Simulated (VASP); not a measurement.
# LaZnSbO: cell size against the level of theory, part 3 of 3

How close do the usual functionals, with and without dispersion, come to the cell of LaZnSbO? The start is a computed cell from the Materials Project.

VASP 6.6.1, plane waves and PAW; the level of theory is named at each step.

So far. Step 3 (Relaxation with PBEsol): It ends at 20.62 Å³/atom, -5.3 % from the start, with -0.03 GPa left. The conventional cell has a = 4.194 and c = 9.381 Å. Step 4 (Relaxation with r2SCAN): It ends at 21.42 Å³/atom, -1.7 % from the start, with 0.01 GPa left. The conventional cell has a = 4.231 and c = 9.576 Å.

**5. Relaxation with r2SCAN + rVV10**

This step: r2SCAN with rVV10; plane waves and PAW (La, Zn, Sb, O) (VASP 6.6.1).

LUSE_VDW switches on a nonlocal correlation term for dispersion.

File INCAR:

```
SYSTEM = LaZnSbO
PREC = Accurate
ENCUT = 560
EDIFF = 1E-06
NELM = 100
ISMEAR = -1
SIGMA = 0.05
LREAL = .FALSE.
ALGO = Normal
METAGGA = R2SCAN
LUSE_VDW = .TRUE.
IVDW_NL = 2
BPARAM = 11.95
CPARAM = 0.0093
LASPH = .TRUE.
NBANDS = 42
LORBIT = 11
LWAVE = .FALSE.
LCHARG = .FALSE.
KPAR = 8
IBRION = 2
NSW = 60
ISIF = 3
EDIFFG = -0.01
```

File POSCAR:

```
LaZnSbO
1.0
    4.2462950000      0.0000000000      0.0000000000
    0.0000000000      4.2462950000      0.0000000000
    0.0000000000      0.0000000000      9.6660950000
La Zn Sb O
2 2 2 2
Direct
    0.0000000000      0.5000000000      0.8806920000
    0.5000000000      0.0000000000      0.1193080000
    0.0000000000      0.0000000000      0.5000000000
    0.5000000000      0.5000000000      0.5000000000
    0.5000000000      0.0000000000      0.6801500000
    0.0000000000      0.5000000000      0.3198500000
    0.5000000000      0.5000000000      0.0000000000
    0.0000000000      0.0000000000      0.0000000000
```

File KPOINTS:

```
Automatic mesh
0
Gamma
5 5 3
0 0 0
```

Potentials, in the order of the species: La, Zn, Sb and O (PBE family, release 64).

On the command line:

```bash
$ mpirun -np 8 vasp_std
```

Output:

```text
[banner, memory and clock lines left out]
running    8 mpi-ranks, on    1 nodes
[...]
[... a notice as in an earlier step ...]

|                                                                             |
|               ----> ADVICE to this user running VASP <----                  |
|                                                                             |
|     You have switched on vdW-DFT.                                           |
|     This routine was written and supplied by Jiri Klimes. We recommend      |
|     that you carefully read and cite the following publications:            |
|       J. Klimes, D.R. Bowler, A. Michelides                                 |
|          J. Phys.: Cond Matt. 22 022201 (2010)                              |
|       J. Klimes, D.R. Bowler, A. Michelides                                 |
|          Phys. Rev. B. 83, 195131 (2011)                                    |
|     and references therein.                                                 |
[...]
Total rVV10 correction in eV:      1.7758119    78.7194424
Total rVV10 correction in eV:      1.7758119    78.7194424
Total rVV10 correction in eV:      1.7758119    78.7194424
Total rVV10 correction in eV:      1.7758119    78.7194424
Total rVV10 correction in eV:      1.7758119    78.7194424
Total rVV10 correction in eV:      1.7758119    78.7194424
   1 F= -.15448737E+03 E0= -.15448617E+03  d E =-.154487E+03
[... from here on, the cycles between the ionic steps are left out ...]
   2 F= -.15450139E+03 E0= -.15450007E+03  d E =-.140266E-01
   3 F= -.15451897E+03 E0= -.15451771E+03  d E =-.315996E-01
   4 F= -.15452450E+03 E0= -.15452302E+03  d E =-.553631E-02
   5 F= -.15452583E+03 E0= -.15452419E+03  d E =-.685873E-02
   6 F= -.15452596E+03 E0= -.15452429E+03  d E =-.699338E-02
   7 F= -.15452597E+03 E0= -.15452429E+03  d E =-.700195E-02
   8 F= -.15452601E+03 E0= -.15452433E+03  d E =-.362382E-04
   9 F= -.15452603E+03 E0= -.15452436E+03  d E =-.640860E-04
  10 F= -.15452603E+03 E0= -.15452435E+03  d E =-.572203E-04
  11 F= -.15452612E+03 E0= -.15452446E+03  d E =-.913315E-04
 trial-energy change:   -0.000091  1 .order   -0.000110   -0.000160   -0.000060
 step:   1.6410(harm=  1.6410)  dis= 0.00329  next Energy=  -154.526155 (dE=-0.128E-03)
 reached required accuracy - stopping structural energy minimisation
```

Run time: 30 min. Hardware: 8 MPI ranks of AMD EPYC 7R43, shared host; peak memory 6.4 GiB.

From OUTCAR (step 5):

```text
  Total       -0.0142518     -0.0142518     -0.0562959      0.0000000      0.0000000      0.0000000
  in kB       -0.1349606     -0.1349606     -0.5331080      0.0000000      0.0000000      0.0000000
  external PRESSURE =      -0.2676764 kB  Pullay stress =       0.0000000 kB

 POSITION                                       TOTAL-FORCE (eV/Angst)
 -----------------------------------------------------------------------------------
     -0.00000      2.10878      8.35860        -0.000000     -0.000000      0.000276
      2.10878      0.00000      1.15291         0.000000     -0.000000     -0.000276
     -0.00000      0.00000      4.75576         0.000000     -0.000000      0.000000
      2.10878      2.10878      4.75576        -0.000000     -0.000000      0.000000
      2.10878      0.00000      6.46216        -0.000000     -0.000000      0.005941
     -0.00000      2.10878      3.04936         0.000000      0.000000     -0.005941
      2.10878      2.10878      0.00000        -0.000000     -0.000000      0.000000
     -0.00000      0.00000      0.00000        -0.000000      0.000000      0.000000
 -----------------------------------------------------------------------------------
    total drift:                                0.000000      0.000000     -0.000000

  FREE ENERGIE OF THE ION-ELECTRON SYSTEM (eV)
  ---------------------------------------------------
  free  energy   TOTEN  =      -154.5261182668 eV

  energy  without entropy=     -154.5227970905  energy(sigma->0) =     -154.52445768

[... 2 parts as in an earlier step ...]

[... 2 further parts left out ...]
[key lines of the parts left out:]
E-fermi :   7.0801
```

The steps of the relaxation:

```
step  energy less that of the first step (eV)  largest force (eV/Å)  pressure (GPa)  volume (Å³)
   1                                   0.0000                0.2258           -2.16       174.29
   2                                  -0.0140                0.5056            1.83       166.98
   3                                  -0.0316                0.2602            0.04       170.01
   4                                  -0.0371                0.1145            0.05       169.50
   5                                  -0.0385                0.0332            0.07       169.19
   6                                  -0.0386                0.0395            0.07       169.11
   7                                  -0.0386                0.0411            0.07       169.10
   8                                  -0.0386                0.0170           -0.10       169.33
   9                                  -0.0387                0.0287           -0.01       169.21
  10                                  -0.0387                0.0198           -0.07       169.29
  11                                  -0.0387                0.0059           -0.03       169.19
```

```
conventional cell, symmetrised  before  after  change
                         a (Å)   4.246  4.218  -0.7 %
                         b (Å)   4.246  4.218  -0.7 %
                         c (Å)   9.666  9.512  -1.6 %
              volume (Å³/atom)   21.79  21.15  -2.9 %
```

The atoms that moved most (Å, as changes of fractional coordinates times the final cell):

```
atom     dx     dy      dz  length
 La1  0.000  0.000  -0.018   0.018
 La2  0.000  0.000   0.018   0.018
 Sb5  0.000  0.000  -0.007   0.007
 Sb6  0.000  0.000   0.007   0.007
```

The relaxed structure:

```cif
data_structure
_symmetry_space_group_name_H-M 'P 1'
_symmetry_Int_Tables_number 1
_cell_length_a 4.2176
_cell_length_b 4.2176
_cell_length_c 9.5115
_cell_angle_alpha 90.000
_cell_angle_beta 90.000
_cell_angle_gamma 90.000
_cell_volume 169.19
loop_
_atom_site_label
_atom_site_type_symbol
_atom_site_fract_x
_atom_site_fract_y
_atom_site_fract_z
_atom_site_occupancy
La1 La 0.00000 0.50000 0.87879 1
La2 La 0.50000 0.00000 0.12121 1
Zn3 Zn 0.00000 0.00000 0.50000 1
Zn4 Zn 0.50000 0.50000 0.50000 1
Sb5 Sb 0.50000 0.00000 0.67940 1
Sb6 Sb 0.00000 0.50000 0.32060 1
O7 O 0.50000 0.50000 0.00000 1
O8 O 0.00000 0.00000 0.00000 1
```

It ends at 21.15 Å³/atom, -2.9 % from the start, with -0.03 GPa left. The conventional cell has a = 4.218 and c = 9.512 Å. Against plain r2SCAN, the dispersion term moves a by -0.3 % and c by -0.7 %.

**6. Relaxation with vdW-DF-cx**

This step: vdW-DF-cx; plane waves and PAW (La, Zn, Sb, O) (VASP 6.6.1).

vdW-DF-cx takes its exchange from the same plasmon model as its correlation.

Changes to INCAR since step 5:

```diff
@@ -9,7 +9,5 @@
 ALGO = Normal
-METAGGA = R2SCAN
+GGA = CX
+AGGAC = 0
 LUSE_VDW = .TRUE.
-IVDW_NL = 2
-BPARAM = 11.95
-CPARAM = 0.0093
 LASPH = .TRUE.
```

POSCAR is that of step 5.

KPOINTS is that of step 5.

On the command line:

```bash
$ mpirun -np 8 vasp_std
```

Output:

```text
[banner, memory and clock lines left out]
running    8 mpi-ranks, on    1 nodes
[...]
[... a notice as in an earlier step ...]

 [... a notice as in an earlier step ...]

 [... a notice as in an earlier step ...]

 LDA part: xc-table for (Slater+PW92), standard interpolation
 POSCAR, INCAR and KPOINTS ok, starting setup
[...]
entering main loop
       N       E                     dE             d eps       ncg     rms          rms(c)
DAV:   1     0.700723710301E+03    0.70072E+03   -0.27991E+04  1008   0.235E+03
DAV:   2     0.182178481647E+03   -0.51855E+03   -0.48839E+03  1162   0.406E+02
DAV:   3    -0.269580150233E+01   -0.18487E+03   -0.18008E+03  1408   0.222E+02
DAV:   4    -0.316805066576E+02   -0.28985E+02   -0.28262E+02  1764   0.975E+01
[...]
DAV:  14    -0.278017364637E+02   -0.85897E-05   -0.24335E-04  1808   0.846E-02    0.119E-02
DAV:  15    -0.278017367332E+02   -0.26953E-06   -0.21524E-05  1640   0.271E-02    0.534E-03
DAV:  16    -0.278017371185E+02   -0.38533E-06   -0.13767E-06   960   0.103E-02
   1 F= -.27801737E+02 E0= -.27797086E+02  d E =-.278017E+02
[... from here on, the cycles between the ionic steps are left out ...]
   2 F= -.27833431E+02 E0= -.27829052E+02  d E =-.316935E-01
   3 F= -.27853977E+02 E0= -.27849502E+02  d E =-.522397E-01
   4 F= -.27869114E+02 E0= -.27864670E+02  d E =-.151368E-01
   5 F= -.27876893E+02 E0= -.27872526E+02  d E =-.229166E-01
   6 F= -.27878924E+02 E0= -.27874568E+02  d E =-.203047E-02
   7 F= -.27879667E+02 E0= -.27875330E+02  d E =-.277406E-02
   8 F= -.27879890E+02 E0= -.27875581E+02  d E =-.222854E-03
   9 F= -.27880103E+02 E0= -.27875782E+02  d E =-.436011E-03
  10 F= -.27880102E+02 E0= -.27875782E+02  d E =-.435025E-03
  11 F= -.27880103E+02 E0= -.27875783E+02  d E =-.435975E-03
  12 F= -.27880182E+02 E0= -.27875860E+02  d E =-.785046E-04
 trial-energy change:   -0.000079  1 .order   -0.000070   -0.000101   -0.000039
 step:   1.0729(harm=  1.3346)  dis= 0.00143  next Energy=   -27.880188 (dE=-0.845E-04)
 reached required accuracy - stopping structural energy minimisation
```

Run time: 23 min. Hardware: 8 MPI ranks; peak memory 7 GiB; 3.1 h of CPU time.

Parts of OUTCAR (step 6):

```text
  Total       -0.0094849     -0.0094849     -0.0067775      0.0000000      0.0000000      0.0000000
  in kB       -0.0915622     -0.0915622     -0.0654262      0.0000000      0.0000000      0.0000000
  external PRESSURE =      -0.0828502 kB  Pullay stress =       0.0000000 kB

 POSITION                                       TOTAL-FORCE (eV/Angst)
 -----------------------------------------------------------------------------------
     -0.00000      2.10652      8.20345         0.000000      0.000000     -0.009471
      2.10652      4.21304      1.14703        -0.000000     -0.000000      0.009471
     -0.00000      0.00000      4.67524        -0.000000      0.000000      0.000000
      2.10652      2.10652      4.67524         0.000000      0.000000      0.000000
      2.10652      0.00000      6.39513         0.000000      0.000000     -0.007465
     -0.00000      2.10652      2.95535        -0.000000     -0.000000      0.007465
      2.10652      2.10652      0.00000        -0.000000      0.000000      0.000000
      0.00000      0.00000      0.00000        -0.000000     -0.000000      0.000000
 -----------------------------------------------------------------------------------
    total drift:                                0.000000      0.000000     -0.000000

  FREE ENERGIE OF THE ION-ELECTRON SYSTEM (eV)
  ---------------------------------------------------
  free  energy   TOTEN  =       -27.8801818823 eV

  energy  without entropy=      -27.8715377747  energy(sigma->0) =      -27.87585983

[... 2 parts as in an earlier step ...]

[... 2 further parts left out ...]
[key lines of the parts left out:]
E-fermi :   7.1338
```

It ends at 20.75 Å³/atom, -4.8 % from the start, with -0.01 GPa left. The conventional cell has a = 4.213 and c = 9.350 Å.

**7. Relaxation with AM05**

This step: AM05; plane waves and PAW (La, Zn, Sb, O) (VASP 6.6.1).

AM05 is built from the electron gas and the surface model, and does well on lattice constants.

Changes to INCAR since step 6:

```diff
@@ -9,7 +9,5 @@
 ALGO = Normal
-GGA = CX
-AGGAC = 0
-LUSE_VDW = .TRUE.
+GGA = AM
+NBANDS = 42
 LASPH = .TRUE.
-NBANDS = 42
 LORBIT = 11
```

POSCAR is that of step 6.

KPOINTS is that of step 6.

On the command line:

```bash
$ mpirun -np 8 vasp_std
```

Output:

```text
[... set-up lines as in an earlier step ...]
 entering main loop
       N       E                     dE             d eps       ncg     rms          rms(c)
DAV:   1     0.681505062652E+03    0.68151E+03   -0.27970E+04  1008   0.235E+03
DAV:   2     0.162726868093E+03   -0.51878E+03   -0.48876E+03  1176   0.405E+02
DAV:   3    -0.215865251885E+02   -0.18431E+03   -0.17947E+03  1440   0.221E+02
DAV:   4    -0.492251337340E+02   -0.27639E+02   -0.26894E+02  1738   0.967E+01
[...]
DAV:  14    -0.455065637868E+02   -0.14982E-04   -0.20291E-04  1656   0.719E-02    0.124E-02
DAV:  15    -0.455065644344E+02   -0.64760E-06   -0.28537E-05  1776   0.359E-02    0.383E-03
DAV:  16    -0.455065652631E+02   -0.82865E-06   -0.25211E-06  1136   0.109E-02
   1 F= -.45506565E+02 E0= -.45502095E+02  d E =-.455066E+02
[... from here on, the cycles between the ionic steps are left out ...]
   2 F= -.45537055E+02 E0= -.45532827E+02  d E =-.304899E-01
   3 F= -.45577728E+02 E0= -.45573413E+02  d E =-.711631E-01
   4 F= -.45585528E+02 E0= -.45581169E+02  d E =-.779967E-02
   5 F= -.45589429E+02 E0= -.45585038E+02  d E =-.117007E-01
   6 F= -.45590222E+02 E0= -.45585850E+02  d E =-.793375E-03
   7 F= -.45590790E+02 E0= -.45586453E+02  d E =-.136099E-02
[...]
reached required accuracy - stopping structural energy minimisation
```

Elapsed: 4.3 min, on 8 MPI ranks; peak memory 3.3 GiB; 34 min of CPU time.

Parts of OUTCAR (step 7):

```text
  Total       -0.0061037     -0.0061037     -0.0449538      0.0000000      0.0000000      0.0000000
  in kB       -0.0589864     -0.0589864     -0.4344344      0.0000000      0.0000000      0.0000000
  external PRESSURE =      -0.1841358 kB  Pullay stress =       0.0000000 kB

 POSITION                                       TOTAL-FORCE (eV/Angst)
 -----------------------------------------------------------------------------------
     -0.00000      2.09763      8.27315        -0.000000      0.000000      0.007963
      2.09763      0.00000      1.14646         0.000000     -0.000000     -0.007963
     -0.00000      0.00000      4.70981         0.000000     -0.000000      0.000000
      2.09763      2.09763      4.70981        -0.000000     -0.000000      0.000000
      2.09763      0.00000      6.41845         0.000000     -0.000000     -0.008537
      4.19527      2.09763      3.00116        -0.000000      0.000000      0.008537
      2.09763      2.09763      9.41961        -0.000000     -0.000000      0.000000
     -0.00000      0.00000      9.41961        -0.000000     -0.000000      0.000000
 -----------------------------------------------------------------------------------
    total drift:                                0.000000      0.000000      0.000000

  FREE ENERGIE OF THE ION-ELECTRON SYSTEM (eV)
  ---------------------------------------------------
  free  energy   TOTEN  =       -45.5907900983 eV

  energy  without entropy=      -45.5821158769  energy(sigma->0) =      -45.58645299

[... 2 parts as in an earlier step ...]

[... 2 further parts left out ...]
[key lines of the parts left out:]
E-fermi :   7.2316
```

It ends at 20.72 Å³/atom, -4.9 % from the start, with -0.02 GPa left. The conventional cell has a = 4.195 and c = 9.420 Å.

**8. The cells as a table**

This step: relaxed cells at several levels; plane waves and PAW (VASP 6.6.1).

This step runs nothing: it gathers the runs above.

Lengths are those of the conventional cell; cost is the wall time of each run, as given at its step, times its ranks, without the set-up around it. Results by level, by row:

```
         level  volume (Å³/atom)  change from the start (%)  a (Å)  c (Å)  cost (core minutes)
           LDA             20.04                         -8   4.16  9.263                 27.5
        PBEsol             20.62                       -5.3  4.194  9.381                 30.9
        r2SCAN             21.42                       -1.7  4.231  9.576                 88.8
r2SCAN + rVV10             21.15                       -2.9  4.218  9.512                  238
     vdW-DF-cx             20.75                       -4.8  4.213   9.35                  187
          AM05             20.72                       -4.9  4.195   9.42                 34.7
```

**9. Results**

```json
{"volume, LDA": "20.04 Å³/atom", "volume, PBEsol": "20.62 Å³/atom", "volume, r2SCAN": "21.42 Å³/atom", "volume, r2SCAN + rVV10": "21.15 Å³/atom", "volume, vdW-DF-cx": "20.75 Å³/atom", "volume, AM05": "20.72 Å³/atom"}
```

**Reading.** For LaZnSbO the levels give volumes between 20.04 Å³/atom (LDA) and 21.42 Å³/atom (r2SCAN), a spread of 6.9 %, while the cost of the finished runs spans a factor of 8.7. Within 1 % of experiment on every length: r2SCAN and r2SCAN + rVV10. The nearest, r2SCAN + rVV10, took 2.7 times the core time of r2SCAN and lowers the largest miss from 0.40 to 0.28 %. Thermal and zero-point expansion, often some tenths of a per cent in length, bear on this order: with the measured lengths lowered by an assumed 0.4 % the nearest is still r2SCAN + rVV10. The costs hold the number of ionic steps as well as the price of the functional. Adding rVV10 to r2SCAN changes the volume by -1.3 % (a by -0.3 % and c by -0.7 %). Within 0.02 Å all end in space group P4/nmm; the runs can't lower the symmetry of the start. Each is a single relaxation on the plane waves of the start cell, so larger changes of volume carry a basis-set error that was not tested here.

Comparison with the measured values:

```
              quantity  measured             LDA          PBEsol          r2SCAN  r2SCAN + rVV10       vdW-DF-cx            AM05
lattice constant a (Å)     4.227  4.160 (-1.6 %)  4.194 (-0.8 %)  4.231 (+0.1 %)  4.218 (-0.2 %)  4.213 (-0.3 %)  4.195 (-0.7 %)
lattice constant c (Å)     9.538  9.263 (-2.9 %)  9.381 (-1.6 %)  9.576 (+0.4 %)  9.512 (-0.3 %)  9.350 (-2.0 %)  9.420 (-1.2 %)
```

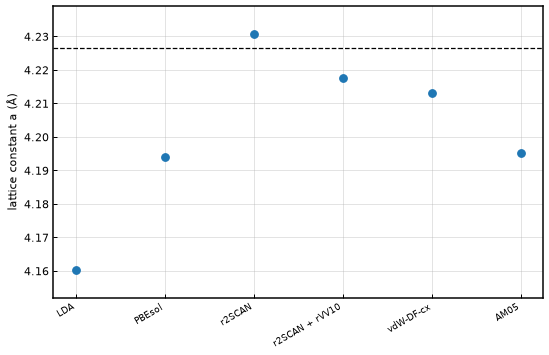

The lattice constant a by level; the dashed line is the measured value.

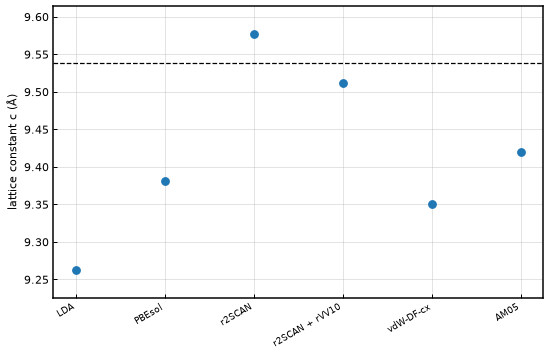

The lattice constant c by level; the dashed line is the measured value.

Measured values from arxiv:0804.1855 (2008).

Verdict: For the lattice constant a, of the levels listed nearest comes r2SCAN (+0.1 %, good agreement) and farthest LDA (-1.6 %, a clear miss). For the lattice constant c, of the levels listed nearest comes r2SCAN + rVV10 (-0.3 %, good agreement) and farthest LDA (-2.9 %, a clear miss). The grades are ours: good and fair within 0.7 and 1.5 % for the lattice constant a and 0.8 and 2 % for the lattice constant c. For lattice constants the calculation has a static lattice, without zero-point motion or thermal expansion (measured at up to 300 K).

[Lines on the potential files, build, host, timing and source positions are cut from VASP's logs without a mark.]

[Logs are printed without paths, hosts, clocks, repeated set-up lines and the standing remarks that a program may print on its own settings, such as how far it seeks lower states.]

[Hosts, paths, dates, database ids (printed as entryN), source tags and the programs' standing remarks are cut or masked in the printed files.]

[A measured line is paired with the nearest computed mode of its activity, which favours agreement.]

[In band tables of VASP the shares of atoms and orbitals are scaled to a sum of 1 inside the atoms' spheres.]
